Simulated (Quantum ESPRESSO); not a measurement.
## CuPd: molecular dynamics (part 1 of 2)

CuPd (P1, 4 atoms in the cell), computed with Kohn-Sham DFT of a periodic cell, BP86 with D3(BJ), JTH 2.0 PBE, no spin polarisation (Quantum ESPRESSO 7.5).

The structure derives from a Materials Project entry.

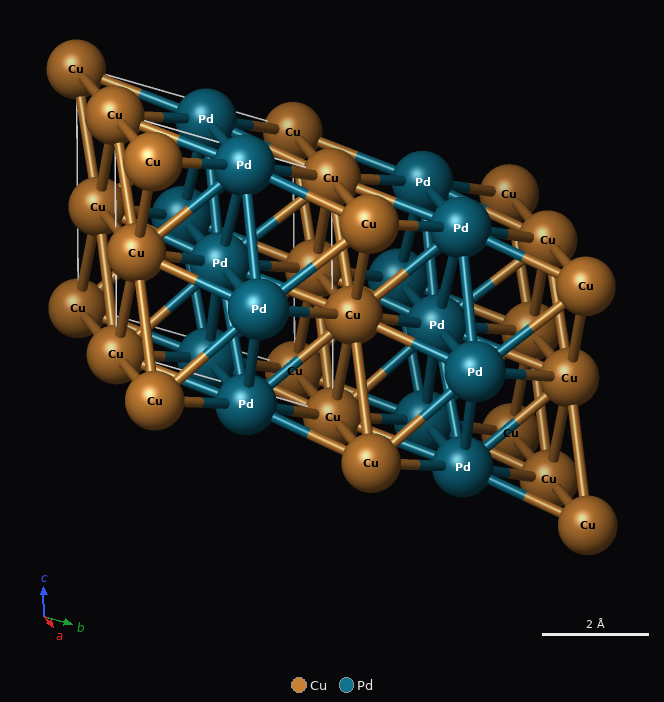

Fig. 1: The structure as given in the input (ball-and-stick view of the cell of the calculation, repeated 2 × 2 × 1, seen slightly off an axis). An atom can appear more than once, as a periodic image. Near neighbours in the periodic cell (some may lie outside the picture): Cu has 6 Cu at 2.66 to 2.88 Å and 6 Pd at 2.49 to 2.79 Å; Pd has 6 Cu at 2.49 to 2.79 Å and 6 Pd at 2.66 to 2.83 Å.

**Key numbers**

| quantity | value |
| --- | --- |
| outcome | finished |
| mean temperature over the second half | 251 K |
| trajectory | 20 frames kept, 36.767 fs |
| space group of the start (tolerance 0.01 Å) | P1 (1) |
| electrons treated | 74 |
| potential energy (free energy of the electrons) (last step) | −27267.9927 eV |
| Fermi energy (last step) | 20.524 eV |
| gap on the k-point mesh (last step) | none (metallic) |
| final volume (last step) | 56.17 Å³ |
| largest force (length of the vector) (last step) | 1.155 eV/Å |
| hardware | 1 thread of Intel Xeon @ 2.50GHz (Skylake/Cascade Lake), 16 GiB of memory available, shared host |
| wall time | 18 min |
| peak memory | 0.13 GiB |

**Notes**

Further notes kept with the run: potentials made for another functional. Points of doubt noted for this run: coarse mesh; potentials made for another functional. The k-point mesh is coarse for a cell of this size, so the results may not be converged. So short a trajectory is not equilibrated.

**The input**
```
&CONTROL
  calculation = 'md'
  prefix = 'pwscf'
  outdir = './tmp'
  pseudo_dir = './pseudo'
  tprnfor = .true.
  disk_io = 'low'
  nstep = 20
  dt = 40
/
&SYSTEM
  ibrav = 0
  nat = 4
  ntyp = 2
  ecutwfc = 36
  ecutrho = 216
  nbnd = 49
  input_dft = 'bp'
  occupations = 'smearing'
  smearing = 'gaussian'
  degauss = 0.00999582
  vdw_corr = 'grimme-d3'
  dftd3_version = 4
  nosym = .true.
/
&ELECTRONS
  conv_thr = 1d-08
  electron_maxstep = 120
  mixing_beta = 0.5
/
&IONS
  ion_temperature = 'berendsen'
  tempw = 300
  nraise = 5
  pot_extrapolation = 'second_order'
  wfc_extrapolation = 'second_order'
/
ATOMIC_SPECIES
Cu    63.5460 Cu.GGA_PBE-JTH.UPF
Pd   106.4200 Pd.GGA_PBE-JTH.UPF
CELL_PARAMETERS angstrom
   1.4487493300   -2.4311997600    0.0081324100
   1.3833601100    0.7580236500    4.2100759800
  -4.1191118000   -2.3000626200   -0.0051249900
ATOMIC_POSITIONS angstrom
Cu    -1.3835870631   -2.3121406161    0.0519098690
Cu    -2.6218699649   -4.6682692638    0.0070193624
Pd     1.4159939771   -0.9266900845    2.1305658738
Pd    -1.3679017791   -0.7974011455    2.0265957148
K_POINTS automatic
5 3 3 0 0 0
```

Run as:
```bash
OMP_NUM_THREADS=1 pw.x -in pw.in > pw.out
```

**The program's output**
```
This program is part of the open-source Quantum ESPRESSO suite
     for quantum simulation of materials; please cite
         "P. Giannozzi et al., J. Phys.:Condens. Matter 21 395502 (2009);
         "P. Giannozzi et al., J. Phys.:Condens. Matter 29 465901 (2017);
         "P. Giannozzi et al., J. Chem. Phys. 152 154105 (2020);
          URL
     in publications or presentations arising from this work. More details at

     file Cu.GGA_PBE-JTH.UPF: wavefunction(s)  3S 3P 0P 3D 0D renormalized
     file Pd.GGA_PBE-JTH.UPF: wavefunction(s)  4S 5S 4P 0P 4D 0D renormalized

     IMPORTANT: XC functional enforced from input :
     Exchange-correlation= BP
                           (   1   1   1   1   0   0   0)
     Any further DFT definition will be discarded
     Please, verify this is what you really want

     G-vector sticks info
     --------------------
     sticks:   dense  smooth     PW     G-vecs:    dense   smooth      PW
     Sum         783     523    159                20327    11045    1867

     Using Slab Decomposition

     bravais-lattice index     =            0
     lattice parameter (alat)  =       5.3482  a.u.
     unit-cell volume          =     379.0326 (a.u.)^3
     number of atoms/cell      =            4
     number of atomic types    =            2
     number of electrons       =        74.00
     number of Kohn-Sham states=           49
     kinetic-energy cutoff     =      36.0000  Ry
     charge density cutoff     =     216.0000  Ry
     scf convergence threshold =      1.0E-08
     mixing beta               =       0.5000
     number of iterations used =            8  plain     mixing
     energy convergence thresh.=      0.0E+00
     force convergence thresh. =      0.0E+00
     Exchange-correlation= BP
                           (   1   1   1   1   0   0   0)
     nstep                     =           20

     celldm(1)=   5.348183  celldm(2)=   0.000000  celldm(3)=   0.000000
     celldm(4)=   0.000000  celldm(5)=   0.000000  celldm(6)=   0.000000

     crystal axes: (cart. coord. in units of alat)
               a(1) = (   0.511901  -0.859040   0.002874 )
               a(2) = (   0.488796   0.267840   1.487588 )
               a(3) = (  -1.455446  -0.812704  -0.001811 )

     reciprocal axes: (cart. coord. in units 2 pi/alat)
               b(1) = (  0.487734 -0.873461 -0.002995 )
               b(2) = ( -0.001570  0.001314  0.672509 )
               b(3) = ( -0.516059 -0.306767  0.224802 )

     PseudoPot. # 1 for Cu read from file:
     Cu.GGA_PBE-JTH.UPF
     Pseudo is Projector augmented-wave + core cor, Zval = 19.0
     Generated using ATOMPAW code
     Shape of augmentation charge: SINC**2
     Using radial grid of 1047 points,  6 beta functions with:
                l(1) =   0
                l(2) =   0
                l(3) =   1
                l(4) =   1
                l(5) =   2
                l(6) =   2
     Q(r) pseudized with 0 coefficients

     PseudoPot. # 2 for Pd read from file:
     Pd.GGA_PBE-JTH.UPF
     Pseudo is Projector augmented-wave + core cor, Zval = 18.0
     Generated using ATOMPAW code
     Shape of augmentation charge: SINC**2
     Using radial grid of 1083 points,  6 beta functions with:
                l(1) =   0
                l(2) =   0
                l(3) =   1
                l(4) =   1
                l(5) =   2
                l(6) =   2
     Q(r) pseudized with 0 coefficients

     atomic species   valence    mass     pseudopotential
     Cu               19.00    63.54600     Cu( 1.00)
     Pd               18.00   106.42000     Pd( 1.00)

     No symmetry found

   Cartesian axes

     site n.     atom                  positions (alat units)
         1        Cu     tau(   1) = (  -0.4888764  -0.8169714   0.0183418  )
         2        Cu     tau(   2) = (  -0.9264111  -1.6494855   0.0024802  )
         3        Pd     tau(   3) = (   0.5003271  -0.3274365   0.7528138  )
         4        Pd     tau(   4) = (  -0.4833342  -0.2817536   0.7160770  )

     --------------------------------------------
     DFT-D3 Dispersion Correction (3-body terms):
     --------------------------------------------
       Reference C6 values for interpolation:

         atom   Coordination number   C6
         Cu         0.000           674.36
         Cu         0.958           349.99
         Pd         0.000          1217.01
         Pd         1.863           573.90
         Pd         5.710           531.75

       Values used:

         atom   Coordination number  R0_AB[au]  C6      C8
         Cu         6.585            3.119    349.99  28675.33
         Cu         6.616            3.119    349.99  28675.33
         Pd         8.137            3.168    531.75  48720.73
         Pd         8.111            3.168    531.75  48720.73

         Molecular C6 ( Ry / a.u.^6 ) =      6945.18

     number of k points=    23  Gaussian smearing, width (Ry)=  0.0100
                       cart. coord. in units 2pi/alat
        k(    1) = (   0.0000000   0.0000000   0.0000000), wk =   0.0444444
        k(    2) = (  -0.1720197  -0.1022557   0.0749339), wk =   0.0888889
        k(    3) = (  -0.0005234   0.0004379   0.2241696), wk =   0.0888889
        k(    4) = (  -0.1725431  -0.1018178   0.2991035), wk =   0.0888889
        k(    5) = (   0.1714963   0.1026936   0.1492357), wk =   0.0888889
        k(    6) = (   0.0975467  -0.1746921  -0.0005989), wk =   0.0888889
        k(    7) = (  -0.0744730  -0.2769478   0.0743350), wk =   0.0888889
        k(    8) = (   0.2695664  -0.0724364  -0.0755328), wk =   0.0888889
        k(    9) = (   0.0970233  -0.1742542   0.2235707), wk =   0.0888889
        k(   10) = (  -0.0749964  -0.2765099   0.2985046), wk =   0.0888889
        k(   11) = (   0.2690430  -0.0719985   0.1486368), wk =   0.0888889
        k(   12) = (   0.0980702  -0.1751300  -0.2247685), wk =   0.0888889
        k(   13) = (  -0.0739495  -0.2773857  -0.1498346), wk =   0.0888889
        k(   14) = (   0.2700899  -0.0728743  -0.2997024), wk =   0.0888889
        k(   15) = (   0.1950935  -0.3493842  -0.0011978), wk =   0.0888889
        k(   16) = (   0.0230738  -0.4516399   0.0737361), wk =   0.0888889
        k(   17) = (   0.3671132  -0.2471285  -0.0761317), wk =   0.0888889
        k(   18) = (   0.1945700  -0.3489463   0.2229718), wk =   0.0888889
        k(   19) = (   0.0225503  -0.4512020   0.2979057), wk =   0.0888889
        k(   20) = (   0.3665897  -0.2466906   0.1480378), wk =   0.0888889
        k(   21) = (   0.1956169  -0.3498222  -0.2253674), wk =   0.0888889
        k(   22) = (   0.0235972  -0.4520779  -0.1504335), wk =   0.0888889
        k(   23) = (   0.3676366  -0.2475665  -0.3003013), wk =   0.0888889

     Dense  grid:    20327 G-vectors     FFT dimensions: (  25,  40,  45)

     Smooth grid:    11045 G-vectors     FFT dimensions: (  24,  36,  36)

     Check: negative core charge=   -0.000035

     Initial potential from superposition of free atoms

     starting charge      73.9983, renormalised to      74.0000
     Starting wfcs are   72 randomized atomic wfcs

     Self-consistent Calculation

     iteration #  1     ecut=    36.00 Ry     beta= 0.50
     Davidson diagonalization with overlap
     ethr =  1.00E-02,  avg # of iterations =  9.3

     total energy              =   -2003.31837723 Ry
     estimated scf accuracy    <       1.04539309 Ry

     iteration #  2     ecut=    36.00 Ry     beta= 0.50
     Davidson diagonalization with overlap
     ethr =  1.41E-03,  avg # of iterations =  2.7

     total energy              =   -2003.64585714 Ry
     estimated scf accuracy    <       3.73727981 Ry

     iteration #  3     ecut=    36.00 Ry     beta= 0.50
     Davidson diagonalization with overlap
     ethr =  1.41E-03,  avg # of iterations =  2.0

     total energy              =   -2004.10713469 Ry
     estimated scf accuracy    <       0.19242260 Ry

     iteration #  4     ecut=    36.00 Ry     beta= 0.50
     Davidson diagonalization with overlap
     ethr =  2.60E-04,  avg # of iterations =  6.8

     total energy              =   -2004.14984274 Ry
     estimated scf accuracy    <       0.08308024 Ry

     iteration #  5     ecut=    36.00 Ry     beta= 0.50
     Davidson diagonalization with overlap
     ethr =  1.12E-04,  avg # of iterations =  6.3

     total energy              =   -2004.16226073 Ry
     estimated scf accuracy    <       0.00887929 Ry

     iteration #  6     ecut=    36.00 Ry     beta= 0.50
     Davidson diagonalization with overlap
     c_bands:  1 eigenvalues not converged
     c_bands:  1 eigenvalues not converged
     ethr =  1.20E-05,  avg # of iterations =  9.7

     total energy              =   -2004.16600586 Ry
     estimated scf accuracy    <       0.00635904 Ry

     iteration #  7     ecut=    36.00 Ry     beta= 0.50
     Davidson diagonalization with overlap
     ethr =  8.59E-06,  avg # of iterations =  1.2

     total energy              =   -2004.16613269 Ry
     estimated scf accuracy    <       0.00145965 Ry

     iteration #  8     ecut=    36.00 Ry     beta= 0.50
     Davidson diagonalization with overlap
     ethr =  1.97E-06,  avg # of iterations =  7.2

     total energy              =   -2004.16653788 Ry
     estimated scf accuracy    <       0.00016883 Ry

     iteration #  9     ecut=    36.00 Ry     beta= 0.50
     Davidson diagonalization with overlap
     ethr =  2.28E-07,  avg # of iterations =  6.1

     total energy              =   -2004.16662538 Ry
     estimated scf accuracy    <       0.00000795 Ry

     iteration # 10     ecut=    36.00 Ry     beta= 0.50
     Davidson diagonalization with overlap
     ethr =  1.07E-08,  avg # of iterations =  6.1

     total energy              =   -2004.16663154 Ry
     estimated scf accuracy    <       0.00000135 Ry

[... 205 further cycles ...]
     iteration #  2     ecut=    36.00 Ry     beta= 0.50
     Davidson diagonalization with overlap
     ethr =  2.24E-08,  avg # of iterations =  4.9

     total energy              =   -2004.16052214 Ry
     estimated scf accuracy    <       0.00013542 Ry

     iteration #  3     ecut=    36.00 Ry     beta= 0.50
     Davidson diagonalization with overlap
     ethr =  2.24E-08,  avg # of iterations =  2.0

     total energy              =   -2004.16051339 Ry
     estimated scf accuracy    <       0.00000246 Ry

     iteration #  4     ecut=    36.00 Ry     beta= 0.50
     Davidson diagonalization with overlap
     ethr =  3.33E-09,  avg # of iterations =  5.0

     total energy              =   -2004.16050891 Ry
     estimated scf accuracy    <       0.00000249 Ry

     iteration #  5     ecut=    36.00 Ry     beta= 0.50
     Davidson diagonalization with overlap
     ethr =  3.33E-09,  avg # of iterations =  2.0

     total energy              =   -2004.16050455 Ry
     estimated scf accuracy    <       0.00000149 Ry

     iteration #  6     ecut=    36.00 Ry     beta= 0.50
     Davidson diagonalization with overlap
     ethr =  2.01E-09,  avg # of iterations =  2.1

     total energy              =   -2004.16050333 Ry
     estimated scf accuracy    <       0.00000085 Ry

     iteration #  7     ecut=    36.00 Ry     beta= 0.50
     Davidson diagonalization with overlap
     ethr =  1.15E-09,  avg # of iterations =  1.2

     total energy              =   -2004.16050200 Ry
     estimated scf accuracy    <       0.00000070 Ry

     iteration #  8     ecut=    36.00 Ry     beta= 0.50
     Davidson diagonalization with overlap
     ethr =  9.51E-10,  avg # of iterations =  1.7

     total energy              =   -2004.16050058 Ry
     estimated scf accuracy    <       0.00000054 Ry

     iteration #  9     ecut=    36.00 Ry     beta= 0.50
     Davidson diagonalization with overlap
     ethr =  7.31E-10,  avg # of iterations =  2.4

     total energy              =   -2004.16050006 Ry
     estimated scf accuracy    <       0.00000034 Ry

     iteration # 10     ecut=    36.00 Ry     beta= 0.50
     Davidson diagonalization with overlap
     ethr =  4.65E-10,  avg # of iterations =  3.0

     total energy              =   -2004.16049758 Ry
     estimated scf accuracy    <       0.00000026 Ry

     iteration # 11     ecut=    36.00 Ry     beta= 0.50
     Davidson diagonalization with overlap
     ethr =  3.49E-10,  avg # of iterations =  6.2

     End of self-consistent calculation

          k = 0.0000 0.0000 0.0000 (  1375 PWs)   bands (ev):

   -91.2728 -91.2694 -63.5105 -63.4697 -48.6848 -48.6822 -48.6636 -48.6425
   -48.6366 -48.6241 -29.3934 -29.2017 -29.1811 -29.1395 -29.0895 -29.0621
    12.9114  15.5313  15.8587  15.8891  16.6692  17.5307  17.7549  17.9255
    17.9982  18.2371  18.3871  18.4262  19.0370  19.1531  19.3485  19.6592
    19.9664  20.0554  20.1202  20.2471  20.5689  21.0328  21.8166  23.7597
    25.8873  27.0609  29.7164  31.8765  34.6702  37.1880  37.8041  38.9591
    39.2765

          k =-0.1720-0.1023 0.0749 (  1374 PWs)   bands (ev):

   -91.2720 -91.2701 -63.5015 -63.4788 -48.6838 -48.6820 -48.6557 -48.6415
   -48.6401 -48.6302 -29.3179 -29.1953 -29.1822 -29.1482 -29.1227 -29.1041
    13.8386  15.4678  16.2202  16.4031  16.7870  17.5070  17.7347  17.9010
    17.9965  18.2692  18.4389  18.5098  18.5798  18.6922  18.9522  19.0593
    19.1530  19.1876  19.6708  19.8736  20.0309  20.1358  23.0543  23.7640
    28.1910  29.7831  31.7411  32.4762  33.2034  35.5516  36.1457  37.4184
    38.0513

          k =-0.0005 0.0004 0.2242 (  1373 PWs)   bands (ev):

   -91.2728 -91.2694 -63.5105 -63.4697 -48.6851 -48.6818 -48.6632 -48.6422
   -48.6366 -48.6241 -29.3938 -29.2032 -29.1813 -29.1397 -29.0895 -29.0622
    13.9658  15.7066  15.9221  16.2594  17.0741  17.6820  17.9054  17.9906
    18.0910  18.1654  18.3446  18.4087  18.4758  18.8305  18.8789  18.9212
    19.1234  19.3523  19.4916  19.7287  19.8503  20.5207  22.2265  23.6159
    27.3050  31.3730  31.9578  32.1124  33.3494  36.2098  37.8651  38.0163
    38.5009

          k =-0.1725-0.1018 0.2991 (  1384 PWs)   bands (ev):

   -91.2720 -91.2701 -63.5015 -63.4788 -48.6845 -48.6825 -48.6554 -48.6419
   -48.6403 -48.6303 -29.3183 -29.1960 -29.1827 -29.1481 -29.1226 -29.1042
    15.2668  15.6523  15.9714  16.6077  17.0522  17.3400  17.5285  17.7560
    18.0079  18.1365  18.2314  18.3855  18.4813  18.5758  18.6138  18.6890
    18.9591  19.4880  19.5699  19.7896  19.8402  19.9915  20.1629  25.9917
    28.1695  30.4216  33.9620  34.4493  34.9342  35.4229  36.1693  36.8590
    37.3792

          k = 0.1715 0.1027 0.1492 (  1376 PWs)   bands (ev):

   -91.2720 -91.2701 -63.5015 -63.4788 -48.6839 -48.6825 -48.6558 -48.6415
   -48.6400 -48.6299 -29.3180 -29.1956 -29.1826 -29.1483 -29.1227 -29.1041
    14.1695  15.8404  16.1817  16.4291  17.0874  17.4596  17.8537  18.0168
    18.0965  18.1917  18.2683  18.3658  18.4751  18.5819  18.8045  19.0857
    19.2047  19.5576  19.6407  19.6818  19.8804  19.9176  21.9144  22.1048
    28.4913  30.2355  33.7293  34.5393  35.2613  36.4386  36.8790  37.2769
    38.1631

          k = 0.0975-0.1747-0.0006 (  1384 PWs)   bands (ev):

   -91.2721 -91.2694 -63.5033 -63.4684 -48.6843 -48.6822 -48.6615 -48.6469
   -48.6426 -48.6274 -29.3636 -29.2239 -29.1947 -29.1513 -29.1419 -29.0836
    13.7248  15.9900  16.3571  16.4799  16.8733  17.3315  17.4540  17.7380
    18.1311  18.3737  18.4944  18.5513  18.6699  18.7387  18.9644  19.0628
    19.3061  19.4978  19.6295  20.0438  20.1939  23.0598  23.9475  25.8888
    26.0560  27.2241  27.6139  29.9357  34.5621  35.5480  35.7310  36.8179
    37.0351

          k =-0.0745-0.2769 0.0743 (  1379 PWs)   bands (ev):

   -91.2714 -91.2701 -63.4949 -63.4769 -48.6837 -48.6820 -48.6527 -48.6493
   -48.6473 -48.6289 -29.3037 -29.2435 -29.1890 -29.1686 -29.1497 -29.1062
    14.6051  16.0240  16.6987  16.7266  17.0184  17.3108  17.4146  17.6270
    17.7695  18.1309  18.2194  18.3158  18.5535  18.7067  18.8143  18.9914
    19.2286  19.4195  19.6306  19.7374  19.8128  20.9595  24.3560  24.8582
    28.4186  28.7961  30.5109  31.7108  32.5029  33.1248  35.5276  35.9554
    37.1040

          k = 0.2696-0.0724-0.0755 (  1378 PWs)   bands (ev):

   -91.2716 -91.2698 -63.4971 -63.4747 -48.6841 -48.6825 -48.6606 -48.6450
   -48.6391 -48.6325 -29.3428 -29.2214 -29.1813 -29.1662 -29.1474 -29.1010
    14.5359  16.0103  16.5551  16.8180  16.9694  17.2097  17.4111  17.6467
    17.8450  18.1159  18.2294  18.3679  18.6260  18.7371  18.8161  19.0115
    19.1732  19.4944  19.6232  19.7119  19.8803  21.1036  24.1753  25.0285
    28.7034  28.8253  30.2373  31.0852  32.4075  33.0240  35.9059  36.0685
    36.5095

          k = 0.0970-0.1743 0.2236 (  1378 PWs)   bands (ev):

   -91.2721 -91.2694 -63.5033 -63.4684 -48.6843 -48.6823 -48.6607 -48.6468
   -48.6423 -48.6273 -29.3638 -29.2239 -29.1955 -29.1514 -29.1421 -29.0836
    14.6480  16.2824  16.4185  16.6136  17.1280  17.3149  17.4093  17.7094
    17.9414  18.0309  18.1868  18.3649  18.5760  18.6719  18.9108  18.9638
    19.2820  19.3375  19.6633  19.7901  19.9179  20.9952  23.4074  24.4832
    28.0420  28.8657  32.0349  32.2387  32.5091  32.9175  34.8167  35.0057
    38.1174

          k =-0.0750-0.2765 0.2985 (  1380 PWs)   bands (ev):
```
